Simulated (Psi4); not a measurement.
# SF2 (sulfur difluoride): wB97X-V/def2-TZVP

What is the vertical singlet–triplet gap of SF2 (sulfur difluoride) at wB97X-V/def2-TZVP? 

Program for the calculation: Psi4 1.11.

**The experiment to reproduce.**

NIST CCCBDB quotes, for the gas: dipole moment 1.05 D.

The results are compared with them further down.

## (1) The system as given

SF2 has 3 atoms, charge 0, and is taken as a singlet. SMILES: `FSF`. The shape is that of a PBE0-D4/def2-TZVP optimisation.

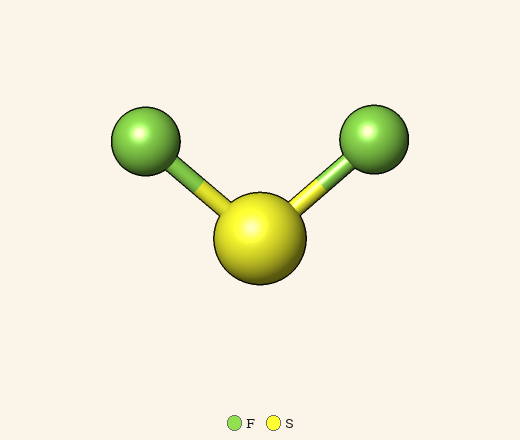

The structure, seen from a chosen angle (fluorine green, sulfur yellow).

## (2) A single-point energy at wB97X-V/def2-TZVP

Contents of f2s.in:

```
memory 1.6 GB

molecule {
  F
  S 1 1.590365
  F 2 1.59036 1 98.62365
  symmetry c1
  no_reorient
  no_com
}

set {
  reference rks
  puream true
  e_convergence 1e-09
  d_convergence 1e-08
  scf_type pk
  dft_radial_points 99
  dft_spherical_points 590
}

energy('wb97x-v/def2-TZVP')
```

The run is started by

```bash
$ psi4 f2s.in f2s.out -n 1
```

f2s.out:

```text
[...]
  Running in c1 symmetry.
[...]
  Nuclear repulsion =  113.601138216877061
[...]
  Multiplicity = 1
[...]
  Nalpha       = 17
  Nbeta        = 17
[...]
    Number of basis functions: 99
[...]
   @RKS iter   1:  -597.74913119756945   -2.70286e-01   4.30651e-03 ADIIS/DIIS
[...]
   @RKS iter  12:  -597.79954373156716   -3.41061e-13   1.63512e-09 DIIS
[...]
    Orbital Energies [Eh]
    ---------------------
    Doubly Occupied:
       1A    -88.997993     2A    -24.806604     3A    -24.806598
       4A     -8.163612     5A     -6.124166     6A     -6.119312
       7A     -6.104077     8A     -1.401993     9A     -1.359474
      10A     -0.865327    11A     -0.683701    12A     -0.645546
      13A     -0.630295    14A     -0.580097    15A     -0.562048
      16A     -0.538301    17A     -0.354779
[...]
  @RKS Final Energy:  -597.79954373156716
   => Energetics <=
    Nuclear Repulsion Energy =            113.6011382168770609
    One-Electron Energy =               -1053.8824107100717811
    Two-Electron Energy =                 376.8661860635627363
    DFT Exchange-Correlation Energy =     -34.5267779548192237
    Empirical Dispersion Energy =           0.0000000000000000
    VV10 Nonlocal Energy =                  0.1423206528839982
    Total Energy =                       -597.7995437315671552
[...]
 Multipole Moments:
 ------------------------------------------------------------------------------------
     Multipole            Electronic (a.u.)      Nuclear  (a.u.)        Total (a.u.)
 ------------------------------------------------------------------------------------
 L = 1.  Multiply by 2.5417464519 to convert [e a0] to [Debye]
 Dipole X            :          0.3584237           -0.6890614           -0.3306378
 Dipole Y            :          0.3081549           -0.5924411           -0.2842863
 Dipole Z            :         -0.0000000            0.0000000           -0.0000000
 Magnitude           :                                                    0.4360505
[...]
```

Run time: 21 s. Hardware: 1 thread of Intel Xeon Platinum 8488C (Sapphire Rapids), shared host; peak memory 0.87 GiB.

## (3) The triplet at the same level

Contents of calc.dat:

```
memory 1.6 GB

molecule m {
  0 3
  F
  S 1 r2
  F 2 r3 1 a3

  r2 = 1.590365
  r3 = 1.59036
  a3 = 98.62365
  units angstrom
  symmetry c1
  no_reorient
  no_com
}

set {
  basis def2-TZVP
  reference uks
  puream true
  e_convergence 1e-09
  d_convergence 1e-08
  scf_type pk
  dft_radial_points 99
  dft_spherical_points 590
  maxiter 100
}

energy('wb97x-v')
```

The run is started by

```bash
$ psi4 -i calc.dat -o calc.out -n 1
```

calc.out:

```text
[...]
  Running in c1 symmetry.
[...]
  Nuclear repulsion =  113.601138216877061
[...]
  Multiplicity = 3
[...]
  Nalpha       = 18
  Nbeta        = 16
[...]
    Number of basis functions: 99
[...]
   @UKS iter   1:  -597.63804930385186   -1.59204e-01   4.46825e-03 DIIS/ADIIS
[...]
   @UKS iter  13:  -597.69851891409985   -3.41061e-12   3.69346e-09 DIIS
[...]
   @S^2 Observed:                2.005775476E+00
[...]
    Orbital Energies [Eh]
    ---------------------
    Alpha Occupied:
       1A    -89.022628     2A    -24.806588     3A    -24.806576
       4A     -8.182748     5A     -6.139707     6A     -6.137088
       7A     -6.136498     8A     -1.412221     9A     -1.367859
      10A     -0.895646    11A     -0.702099    12A     -0.654889
      13A     -0.654628    14A     -0.595258    15A     -0.565397
      16A     -0.565367    17A     -0.406607    18A     -0.254244
    Alpha Virtual:
      19A      0.045673    20A      0.316853    21A      0.329076
      22A      0.338877    23A      0.409300    24A      0.410199
      25A      0.418722    26A      0.461167    27A      0.490229
[...]
  @UKS Final Energy:  -597.69851891409985
   => Energetics <=
    Nuclear Repulsion Energy =            113.6011382168770609
    One-Electron Energy =               -1053.5657507223204448
    Two-Electron Energy =                 376.6523417382462071
    DFT Exchange-Correlation Energy =     -34.5283951924092847
    Empirical Dispersion Energy =           0.0000000000000000
    VV10 Nonlocal Energy =                  0.1421470455067174
    Total Energy =                       -597.6985189140997363
[...]
 Multipole Moments:
 ------------------------------------------------------------------------------------
     Multipole            Electronic (a.u.)      Nuclear  (a.u.)        Total (a.u.)
 ------------------------------------------------------------------------------------
 L = 1.  Multiply by 2.5417464519 to convert [e a0] to [Debye]
 Dipole X            :          0.5002416           -0.6890614           -0.1888198
 Dipole Y            :          0.4300844           -0.5924411           -0.1623568
 Dipole Z            :         -0.0000000            0.0000000           -0.0000000
 Magnitude           :                                                    0.2490234
[...]
```

Wall time 26 s (1 thread of Intel Xeon Platinum 8488C (Sapphire Rapids), shared host); peak memory 0.87 GiB.

## (4) What came out

At wB97X-V/def2-TZVP:

| quantity | value |
| --- | --- |
| singlet: total energy | -597.79954 Eh |
| singlet: dipole moment | 1.11 D |
| singlet: HOMO energy | -9.65 eV |
| singlet: LUMO energy | 0.76 eV |
| singlet: HOMO–LUMO gap | 10.41 eV |
| triplet: total energy | -597.69852 Eh |
| triplet: dipole moment | 0.63 D |
| triplet: HOMO energy (highest over α and β) | -6.92 eV |
| triplet: LUMO energy (lowest over α and β) | -1.99 eV |
| triplet: ⟨S²⟩ | 2.006 |
| vertical energy of the triplet above the singlet | 2.749 eV |

In words: At this shape the triplet lies 2.75 eV (265 kJ/mol) above the singlet. At wB97X-V/def2-TZVP: The measured dipole moment is 1.05 D (NIST CCCBDB); the computed value is 0.06 D (6 %) too high.
